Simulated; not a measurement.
# Collinear magnetic orders of LiMnO2, part 2 of 2

A self-consistent run ends on one state, which hangs on the start. Several orders of LiMnO2 are therefore started and their energies compared.

Plane-wave spin-polarised DFT; first run at PBEsol with U = 4 eV on Mn d; each input names its own settings.

So far, largest site moment (μB): step 2 (order 1, typed as ferro +) 3.31.

## (3) Order 2, typed as antiferro q=(0,1/2,1/2) +−

Level of this step: PBEsol with U = 4 eV on Mn d; plane-wave spin-polarised DFT, collinear, PAW, self-consistent single point; PAW set soft_1.

Wavevectors q are in fractions of the reciprocal vectors of the first cell as typed.

Opposed moments come next.

To compare like with like, the orbital state of the lowest run so far is carried over.

The cell is doubled to 8 atoms to hold this order.

Contents of input.yaml:

```yaml
crystal:
  lattice:
    - [2.7203706519, -1.404937245, 0.0]
    - [5.4407413038, 2.80987449, 0.0]
    - [0.3526820471, 1.404937245, 4.8062556516]
  atoms:
    - { symbol: Li, position: [0.5, 0.0, 0.5] }
    - { symbol: Li, position: [0.5, 0.5, 0.5] }
    - { symbol: Mn, position: [0.0, 0.0, 0.0], spin: 4.5 }
    - { symbol: Mn, position: [0.0, 0.5, 0.0], spin: -4.5 }
    - { symbol: O, position: [0.72637246, 0.24630354, 0.23376538] }
    - { symbol: O, position: [0.72637246, 0.74630354, 0.23376538] }
    - { symbol: O, position: [0.27362754, 0.75369646, 0.76623462] }
    - { symbol: O, position: [0.27362754, 0.25369646, 0.76623462] }
magnetization:
  spin_polarized: true
kpoints:
  mp_grid: { grid: [11, 6, 6] }
hamiltonian:
  xc: pbesol
  hubbard:
    occupation_matrices:
      a1_more:
        matrix:
          - [0.998, 0.0004, 0.0, 0.0004, 0.0]
          - [0.0004, 0.991, 0.0, -0.0068, 0.0]
          - [0.0, 0.0, 0.6198, 0.0, 0.2258]
          - [0.0004, -0.0068, 0.0, 0.9915, 0.0]
          - [0.0, 0.0, 0.2258, 0.0, 0.8632]
      a1_less:
        matrix:
          - [0.0781, -0.0118, 0.0, 0.0054, 0.0]
          - [-0.0118, 0.1031, 0.0, 0.026, 0.0]
          - [0.0, 0.0, 0.2174, 0.0, -0.088]
          - [0.0054, 0.026, 0.0, 0.1123, 0.0]
          - [0.0, 0.0, -0.088, 0.0, 0.1309]
    sites:
      - { site: 2, l: d, u_eff: 4.0, starting_ns: [{ spin: up, occupation_matrix: a1_more }, { spin: down, occupation_matrix: a1_less }] }
      - { site: 3, l: d, u_eff: 4.0, starting_ns: [{ spin: up, occupation_matrix: a1_less }, { spin: down, occupation_matrix: a1_more }] }
  pseudopotentials: { kind: paw, paw: { folder: soft_1 }, xc_functional: pbe }
scf:
  occupations: { method: fermi_dirac, width: 0.05 }
  lower_state_search: "off"
checkpoint:
  write: ground.run
  compress: false
  write_wavefunctions: false
  write_every: 100000
```

The run is started by

```console
$ dft run input.yaml --threads 4 --pin off --max-ram 8192MiB --backend cpu --events-out ev --progress --plain --runs-dir out
```

Numbers of over 12 decimals in the logs are rounded to 6 here.

Output:

```text
[...]
Crystal: 8 atoms, lattice volume = 73.477 Å³
Basis set: ecut = 420 eV, 1441 PW (Γ)
Bands: 43, of which v1, the nominal top of the filled ones, is band 30 counted from 1 (29 counted from 0)
Symmetry: 2 space group operations
[...]
k-points: 200 of 396
[...]
Starting moments: Σ|m| = 9 μB on 2 of 8 sites
Starting magnetic order: antiferromagnet; a translation exchanges its spin sublattices: spin-degenerate at every k-point
[...]
the translation (0, 0.5, 0) carries every atom to within crystal.symmetry.tolerance of an atom of its element with the starting moment reversed, but both spin channels are solved: the dense FFT box has an odd point count along it
SCF iter   1: F=—  HF=-10391.521442 eV  |F-HF|=—  |Δ(HF+E_count)|=         —  Δρ=1.20e-1 (↑1.20e-1 ↓1.20e-1)  dr2=3.59e1  dr2_m=1.16e0  M=-0.000 μB ∫|m|=7.565 μB  β_m=0.30  ethr=3.10e-3  ⟨swp⟩=5.5  Hψ=61079  notcnv=0  defer=62
[...]
spin=Collinear: Resta preconditioning applied to the charge; magnetization (m = ρ↑ − ρ↓) channel mixes plain (no charge-response kernel on spin).
SCF iter   2: F=—  HF=-10387.535400 eV  |F-HF|=—  |Δ(HF+E_count)|=    3.99e0  Δρ=3.81e-2 (↑3.81e-2 ↓3.81e-2)  dr2=1.42e0  dr2_m=4.83e-1  M=-0.000 μB ∫|m|=8.164 μB  β_m=0.30  ethr=3.10e-3  ⟨swp⟩=3.0  Hψ=39392  notcnv=0  defer=1484
[...]
SCF iter   8: F=—  HF=-10388.070338 eV  |F-HF|=—  |Δ(HF+E_count)|=   4.14e-3  Δρ=8.54e-4 (↑8.54e-4 ↓8.54e-4)  dr2=1.38e-3  dr2_m=1.49e-4  M=-0.000 μB ∫|m|=8.201 μB  β_m=0.30  ethr=6.13e-7  ⟨swp⟩=2.0  Hψ=29154  notcnv=0  defer=2502
[...]
spin-set hold released at iteration 8 (site moments contracting): the magnetisation degrees of freedom join the quasi-Newton model from the next iteration; the mixer history was flushed
SCF iter   9: F=—  HF=-10388.071976 eV  |F-HF|=—  |Δ(HF+E_count)|=   1.64e-3  Δρ=5.87e-4 (↑5.87e-4 ↓5.87e-4)  dr2=2.09e-4  dr2_m=1.81e-4  M=-0.000 μB ∫|m|=8.197 μB  β_m=0.65  ethr=6.13e-7  ⟨swp⟩=2.0  Hψ=25902  notcnv=0  defer=2502
[...]
SCF iter  17: F=-10388.074061 eV  HF=-10388.074061 eV  |F-HF|=1.06e-10  |Δ(HF+E_count)|=   2.06e-8  Δρ=2.22e-7 (↑2.22e-7 ↓2.21e-7)  dr2=8.63e-11  dr2_m=7.00e-12  M=-0.000 μB ∫|m|=8.177 μB  ethr=1.23e-11  ⟨swp⟩=1.0  Hψ=45494  notcnv=0
SCF 1 converged in 17 iterations: F = -10388.074061 eV  dr2 = 8.63e-11
[...]
SCF converged after 17 iterations
[...]
Magnetization: -0.0000 μB (30.0000 up, 30.0000 down)
Absolute magnetization: 8.2035 μB (∫|ρ↑−ρ↓|, with the PAW one-centre terms)
[...]
Per-site moments (μB) at R_I (Å): [(0.00173303, 0.860140), (-0.00173296, 0.860140), (3.286635, 0.793038), (-3.286636, 0.793038), (-0.045668, 0.793038), (0.045668, 0.793038), (-0.045668, 0.793038), (0.045668, 0.793038)]
Free energy (F): -10388.074061 eV
[...]
Internal energy: -10388.074061 eV  (E = F + TS)
E sigma→0 (E₀):  -10388.074061 eV
Fermi energy:    9.645374 eV
[...]
--- Specified on-site occupations, and those of the state reported ---
  electrons in the specified blocks: 10.2106 specified, 10.2426 found
  site 3 (l=d) ↑: largest change of an orbital's occupation 0.0133; electrons 0.6418 specified, 0.6600 found; spectral distance 0.0127
  site 2 (l=d) ↓: largest change of an orbital's occupation 0.0133; electrons 0.6418 specified, 0.6600 found; spectral distance 0.0127
[...]
Occupation matrices written to <dir>
```

Run time: 41 s. Hardware: 4 threads of Arm Neoverse V1, shared host; peak memory 1.2 GiB; 2.6 min of CPU time.

Site moment by atom:

| atom | site moment (μB) |
| --- | --- |
| Li1 | 0.00 |
| Li2 | 0.00 |
| Mn3 | 3.29 |
| Mn4 | -3.29 |
| O5 | -0.05 |
| O6 | 0.05 |
| O7 | -0.05 |
| O8 | 0.05 |

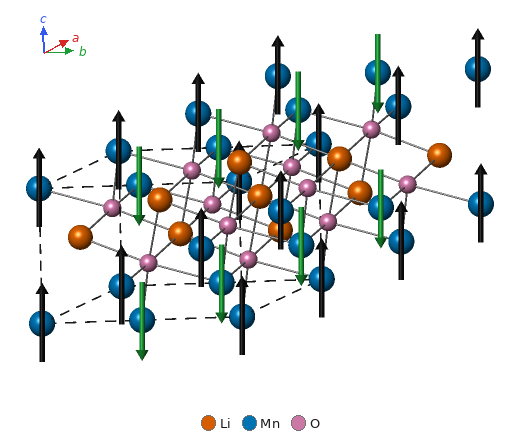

Site moment as arrows, the longest 3.29 μB. Up and down stand for the sign. Arrows give size and sign along the axis of quantisation, drawn up and down the page. The two directions have two colours. Bonds to atoms that aren't drawn are left out. 3×1×1 cells are drawn. Some periodic images of atoms are drawn too.

The run ends antiferromagnetic, with moments up to 3.29 μB, 14.4 meV an atom below the first run in free energy.

## (4) Order 3, typed as antiferro q=(1/2,1/2,0) +−

A self-consistent run from these starting moments shows which magnetic state they lead to.

To compare like with like, the orbital state of the lowest run so far is carried over.

The cell is doubled to 8 atoms to hold this order.

This run holds the same structure in another cell (a 3.062 → 6.123 Å, b 6.123 → 5.441 Å, c 5.020 → 5.358 Å, α 79.0 → 116.2°, β 93.8 → 113.1°, γ 54.6 → 27.3°).

Contents of input.yaml:

```yaml
crystal:
  lattice:
    - [5.4407413038, -2.80987449, 0.0]
    - [5.4407413038, 0.0, 0.0]
    - [-2.3676886048, 0.0, 4.8062556516]
  atoms:
    - { symbol: Li, position: [0.0, 0.5, 0.5] }
    - { symbol: Li, position: [0.5, 0.5, 0.5] }
    - { symbol: Mn, position: [0.0, 0.0, 0.0], spin: 4.5 }
    - { symbol: Mn, position: [0.5, 0.0, 0.0], spin: -4.5 }
    - { symbol: O, position: [0.0, 0.72637246, 0.23376538] }
    - { symbol: O, position: [0.5, 0.72637246, 0.23376538] }
    - { symbol: O, position: [0.0, 0.27362754, 0.76623462] }
    - { symbol: O, position: [0.5, 0.27362754, 0.76623462] }
magnetization:
  spin_polarized: true
kpoints:
  mp_grid: { grid: [6, 12, 6] }
hamiltonian:
  xc: pbesol
  hubbard:
    occupation_matrices:
      a1_more:
        matrix:
          - [0.9963, 0.0011, -0.0007, 0.0004, 0.0007]
          - [0.0011, 0.9878, -0.0035, -0.0065, 0.003]
          - [-0.0007, -0.0035, 0.6236, -0.002, 0.2252]
          - [0.0004, -0.0065, -0.002, 0.9914, 0.0015]
          - [0.0007, 0.003, 0.2252, 0.0015, 0.8621]
      a1_less:
        matrix:
          - [0.0852, -0.0107, -0.0008, 0.0052, -0.0002]
          - [-0.0107, 0.1146, -0.0037, 0.0249, -0.0017]
          - [-0.0008, -0.0037, 0.2163, -0.0018, -0.0843]
          - [0.0052, 0.0249, -0.0018, 0.1138, -0.0012]
          - [-0.0002, -0.0017, -0.0843, -0.0012, 0.1302]
    sites:
      - { site: 2, l: d, u_eff: 4.0, starting_ns: [{ spin: up, occupation_matrix: a1_more }, { spin: down, occupation_matrix: a1_less }] }
      - { site: 3, l: d, u_eff: 4.0, starting_ns: [{ spin: up, occupation_matrix: a1_less }, { spin: down, occupation_matrix: a1_more }] }
  pseudopotentials: { kind: paw, paw: { folder: soft_1 }, xc_functional: pbe }
scf:
  occupations: { method: fermi_dirac, width: 0.05 }
  lower_state_search: "off"
checkpoint:
  write: ground.run
  compress: false
  write_wavefunctions: false
  write_every: 100000
```

Output:

```text
[...]
Free energy (F): -10388.007640 eV
[...]
Internal energy: -10388.007640 eV  (E = F + TS)
E sigma→0 (E₀):  -10388.007640 eV
Fermi energy:    9.629052 eV
[...]
--- Specified on-site occupations, and those of the state reported ---
  electrons in the specified blocks: 10.2426 specified, 10.2199 found
[...]
Occupation matrices written to <dir>
[key lines of the parts left out:]
SCF converged after 16 iterations
Magnetization: 0.0000 μB (30.0000 up, 30.0000 down)
```

It took 21 s on 4 threads; peak memory 1.2 GiB; 84 s of CPU time.

Site moment by atom:

| atom | site moment (μB) |
| --- | --- |
| Li1 | 0.00 |
| Li2 | 0.00 |
| Mn3 | 3.30 |
| Mn4 | -3.30 |
| O5 | 0.05 |
| O6 | -0.05 |
| O7 | 0.05 |
| O8 | -0.05 |

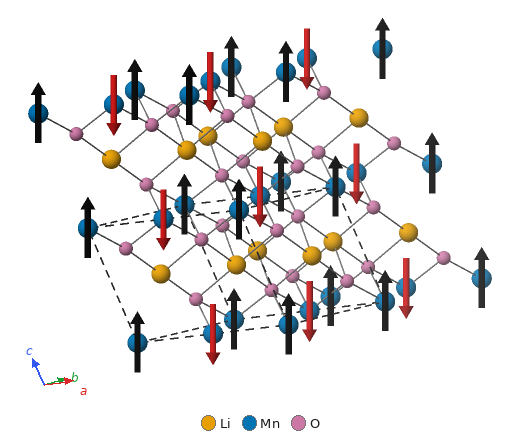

Site moment as arrows, the longest 3.30 μB. Up and down stand for the sign. Arrows give size and sign along the axis of quantisation, drawn up and down the page. The two directions have two colours. Bonds to atoms that aren't drawn are left out. 1×2×2 cells are drawn. Some periodic images of atoms are drawn too.

The run ends antiferromagnetic, with moments up to 3.30 μB, 6.14 meV an atom below the first run in free energy.

## (5) Run 4 (antiferro q=(1/2,1/2,1/2) +−)

To compare like with like, the orbital state of the lowest run so far is carried over.

This order needs a doubled cell of 8 atoms.

This run holds the same structure in another cell (c 5.358 → 5.020 Å, α 116.2 → 86.0°, β 113.1 → 79.0°).

input.yaml, the sections that differ from step 4:

```yaml
crystal:
  lattice:
    - [5.4407413038, -2.80987449, 0.0]
    - [5.4407413038, 0.0, 0.0]
    - [0.3526820471, -1.404937245, 4.8062556516]
  atoms:
    - { symbol: Li, position: [0.75, 0.5, 0.5] }
    - { symbol: Li, position: [0.25, 0.5, 0.5] }
    - { symbol: Mn, position: [0.0, 0.0, 0.0], spin: 4.5 }
    - { symbol: Mn, position: [0.5, 0.0, 0.0], spin: -4.5 }
    - { symbol: O, position: [0.88311731, 0.72637246, 0.23376538] }
    - { symbol: O, position: [0.38311731, 0.72637246, 0.23376538] }
    - { symbol: O, position: [0.61688269, 0.27362754, 0.76623462] }
    - { symbol: O, position: [0.11688269, 0.27362754, 0.76623462] }
kpoints:
  mp_grid: { grid: [11, 11, 11] }
# magnetization, hamiltonian, scf, checkpoint: as in step 4
```

Output:

```text
[...]
Crystal: 8 atoms, lattice volume = 73.477 Å³
Basis set: ecut = 420 eV, 1449 PW (Γ), FFT grids on a1−a2, a2, a3
Bands: 43, of which v1, the nominal top of the filled ones, is band 30 counted from 1 (29 counted from 0)
Symmetry: 2 space group operations
k-points: 666 of 1331
[...]
Starting moments: Σ|m| = 9 μB on 2 of 8 sites
[...]
Free energy (F): -10388.010286 eV
[...]
Internal energy: -10388.010286 eV  (E = F + TS)
E sigma→0 (E₀):  -10388.010286 eV
Fermi energy:    9.615426 eV
[...]
--- Specified on-site occupations, and those of the state reported ---
  electrons in the specified blocks: 10.2426 specified, 10.2205 found
[...]
Occupation matrices written to <dir>
[key lines of the parts left out:]
SCF converged after 15 iterations
Magnetization: 0.0000 μB (30.0000 up, 30.0000 down)
```

Elapsed: 49 s, on 4 threads; peak memory 2.8 GiB.

The run ends antiferromagnetic, with moments up to 3.30 μB, 6.47 meV an atom below the first run in free energy.

## (6) Start 5: antiferro q=(0,0,1/2) +−

To compare like with like, the orbital state of the lowest run so far is carried over.

This order needs a doubled cell of 8 atoms.

This run holds the same structure in another cell (a 6.123 → 3.062 Å, b 5.441 → 3.062 Å, c 5.020 → 10.716 Å, α 86.0 → 113.1°, β 79.0 → 113.1°, γ 27.3 → 54.6°).

input.yaml, the sections that differ from step 5:

```yaml
crystal:
  lattice:
    - [2.7203706519, -1.404937245, 0.0]
    - [2.7203706519, 1.404937245, 0.0]
    - [-4.7353772096, 0.0, 9.6125113032]
  atoms:
    - { symbol: Li, position: [0.5, 0.5, 0.25] }
    - { symbol: Li, position: [0.5, 0.5, 0.75] }
    - { symbol: Mn, position: [0.0, 0.0, 0.0], spin: 4.5 }
    - { symbol: Mn, position: [0.0, 0.0, 0.5], spin: -4.5 }
    - { symbol: O, position: [0.72637246, 0.72637246, 0.11688269] }
    - { symbol: O, position: [0.72637246, 0.72637246, 0.61688269] }
    - { symbol: O, position: [0.27362754, 0.27362754, 0.38311731] }
    - { symbol: O, position: [0.27362754, 0.27362754, 0.88311731] }
kpoints:
  mp_grid: { grid: [12, 12, 3] }
# magnetization, hamiltonian, scf, checkpoint: as in step 5
```

Output:

```text
[...]
Crystal: 8 atoms, lattice volume = 73.477 Å³
Basis set: ecut = 420 eV, 1425 PW (Γ)
Bands: 43, of which v1, the nominal top of the filled ones, is band 30 counted from 1 (29 counted from 0)
Symmetry: 2 space group operations
k-points: 218 of 432
[...]
Starting moments: Σ|m| = 9 μB on 2 of 8 sites
[...]
Free energy (F): -10387.958419 eV
[...]
Internal energy: -10387.958418 eV  (E = F + TS)
E sigma→0 (E₀):  -10387.958418 eV
Entropy (-TS):   -0.000000 eV (-0.000 meV/atom)
Fermi energy:    9.792448 eV
[...]
--- Specified on-site occupations, and those of the state reported ---
  electrons in the specified blocks: 10.2426 specified, 10.2132 found
[...]
Occupation matrices written to <dir>
[key lines of the parts left out:]
SCF converged after 12 iterations
Magnetization: 0.0000 μB (30.0000 up, 30.0000 down)
```

The job ended after 14 s (4 threads; peak memory 1.2 GiB).

The run ends antiferromagnetic, with moments up to 3.31 μB.

## (7) Run 6 (ferro +)

The same order again, its shells started from the orbital state of the lowest run.

Contents of input.yaml:

```yaml
crystal:
  lattice:
    - [2.7203706519, -1.404937245, 0.0]
    - [2.7203706519, 1.404937245, 0.0]
    - [-2.3676886048, 0.0, 4.8062556516]
  atoms:
    - { symbol: Li, position: [0.5, 0.5, 0.5] }
    - { symbol: Mn, position: [0.0, 0.0, 0.0], spin: 4.5 }
    - { symbol: O, position: [0.72637246, 0.72637246, 0.23376538] }
    - { symbol: O, position: [0.27362754, 0.27362754, 0.76623462] }
magnetization:
  spin_polarized: true
kpoints:
  mp_grid: { grid: [12, 12, 6] }
hamiltonian:
  xc: pbesol
  hubbard:
    occupation_matrices:
      a1_more:
        matrix:
          - [0.9963, 0.0011, -0.0007, 0.0004, 0.0007]
          - [0.0011, 0.9878, -0.0035, -0.0065, 0.003]
          - [-0.0007, -0.0035, 0.6236, -0.002, 0.2252]
          - [0.0004, -0.0065, -0.002, 0.9914, 0.0015]
          - [0.0007, 0.003, 0.2252, 0.0015, 0.8621]
      a1_less:
        matrix:
          - [0.0852, -0.0107, -0.0008, 0.0052, -0.0002]
          - [-0.0107, 0.1146, -0.0037, 0.0249, -0.0017]
          - [-0.0008, -0.0037, 0.2163, -0.0018, -0.0843]
          - [0.0052, 0.0249, -0.0018, 0.1138, -0.0012]
          - [-0.0002, -0.0017, -0.0843, -0.0012, 0.1302]
    sites:
      - { site: 1, l: d, u_eff: 4.0, starting_ns: [{ spin: up, occupation_matrix: a1_more }, { spin: down, occupation_matrix: a1_less }] }
  pseudopotentials: { kind: paw, paw: { folder: soft_1 }, xc_functional: pbe }
scf:
  occupations: { method: fermi_dirac, width: 0.05 }
  lower_state_search: "off"
checkpoint:
  write: ground.run
  compress: false
  write_wavefunctions: false
  write_every: 100000
```

Output:

```text
[...]
Crystal: 4 atoms, lattice volume = 36.739 Å³
Basis set: ecut = 420 eV, 715 PW (Γ)
Bands: 22, of which v1, the nominal top of the filled ones, is band 15 counted from 1 (14 counted from 0)
Symmetry: 2 space group operations
k-points: 436 of 864
[...]
Starting moments: Σ|m| = 4.5 μB on 1 of 4 sites
[...]
Free energy (F): -5193.979244 eV
[...]
Internal energy: -5193.979244 eV  (E = F + TS)
E sigma→0 (E₀):  -5193.979244 eV
Entropy (-TS):   -0.000000 eV (-0.000 meV/atom)
Fermi energy:    9.786530 eV
[...]
--- Specified on-site occupations, and those of the state reported ---
  electrons in the specified blocks: 5.1213 specified, 5.1064 found
[...]
Occupation matrices written to <dir>
[key lines of the parts left out:]
SCF converged after 13 iterations
Magnetization: 4.0000 μB (17.0000 up, 13.0000 down)
```

The job ended after 15 s (4 threads; peak memory 0.82 GiB; 53 s of CPU time).

The run ends ferromagnetic, with moments up to 3.31 μB.

It ends on the same state as the earlier run of this order.

## (8) The states side by side

Lowest of the starts tried; no proof of the ground state. Ranking, by row:

| typed order | final state | order kept | energy over the lowest (meV an atom) | energy (meV a magnetic atom) | largest moment (μB) | net moment (μB a cell) | atoms |
| --- | --- | --- | --- | --- | --- | --- | --- |
| antiferro q=(0,1/2,1/2) +- | antiferromagnetic | yes | 0 | 0 | 3.287 | 0 | 8 |
| antiferro q=(1/2,1/2,1/2) +- | antiferromagnetic | yes | 7.972 | 31.89 | 3.297 | 0 | 8 |
| antiferro q=(1/2,1/2,0) +- | antiferromagnetic | yes | 8.303 | 33.21 | 3.296 | 0 | 8 |
| ferro + | ferromagnetic | yes | 14.45 | 57.79 | 3.309 | 4 | 4 |
| antiferro q=(0,0,1/2) +- | antiferromagnetic | yes | 14.46 | 57.82 | 3.308 | 0 | 8 |

## (9) Against a Heisenberg model

Couplings from a run on the lowest state (constrained moments), the nearest shells, then any above a tenth of the largest J:

| pair | distance (Å) | mean J (meV) | range within the shell (meV) |
| --- | --- | --- | --- |
| Mn–Mn | 2.81 | -11.2 | 0 |
| Mn–Mn | 3.06 | -3.17 | 0.72 |
| Mn–Mn | 5.02 | 0.0651 | 0.062 |
| Mn–Mn | 5.36 | -0.0604 | 0 |
| Mn–Mn | 5.44 | -0.0325 | 0 |
| Mn–Mn | 5.62 | -0.355 | 0 |
| Mn–Mn | 5.70 | -0.197 | 0 |
| Mn–Mn | 6.05 | 0.0708 | 0.0071 |

With E = −Σ J e·e over ordered pairs, summed pair by pair out to 11.66 Å, the orders cost (meV a magnetic atom):

| typed order | self-consistent | from the couplings |
| --- | --- | --- |
| antiferro q=(0,1/2,1/2) +- | 0.0 | 0.0 |
| antiferro q=(1/2,1/2,1/2) +- | 31.9 | 33.4 |
| antiferro q=(1/2,1/2,0) +- | 33.2 | 34.7 |
| ferro + | 57.8 | 58.6 |
| antiferro q=(0,0,1/2) +- | 57.8 | 58.8 |

## (10) Results

| Item | Value |
| --- | --- |
| lowest state found | antiferromagnetic (typed antiferro q=(0,1/2,1/2) +−) |
| largest site moment in that state | 3.29 μB |
| net moment a cell in that state | 0 μB |
| next state | antiferromagnetic, 31.9 meV a magnetic atom higher |

What this shows: Of the runs that finished, the antiferromagnetic state from the start «antiferro q=(0,1/2,1/2) +−» lies lowest, with moments up to 3.29 μB, 32 meV a magnetic atom below the next, another antiferromagnetic state. The moments on Mn change by no more than 1 % between the orders, so they keep their size. The couplings rank the orders as the self-consistent runs do; the largest miss is 1.53 meV, on an order at 31.9 meV.

**Limits.** The k meshes of the cells are not all equivalent, which blurs small differences. Only 5 distinct collinear end states were compared; further patterns, canted and longer-period orders are not in the ranking. The cell is a computed entry of a database, at its computed volume; whether it is the phase that this substance takes at low temperature was not checked, so the results belong to this structure alone. The program's own search for lower states was off in the run that this rests on.

[Logs and program files are shortened in this print: banners, set-up blocks, solver, clock and traceback lines can be left out without a mark of their own.]

[Logs are printed without paths, hosts, clocks, repeated set-up lines and the standing remarks that a program may print on its own settings, such as how far it seeks lower states.]

[Hosts, paths, dates, database ids (printed as entryN), source tags and the programs' standing remarks are cut or masked in the printed files.]

[Where a cell is said to come from a database of computed structures, the database is the Materials Project.]
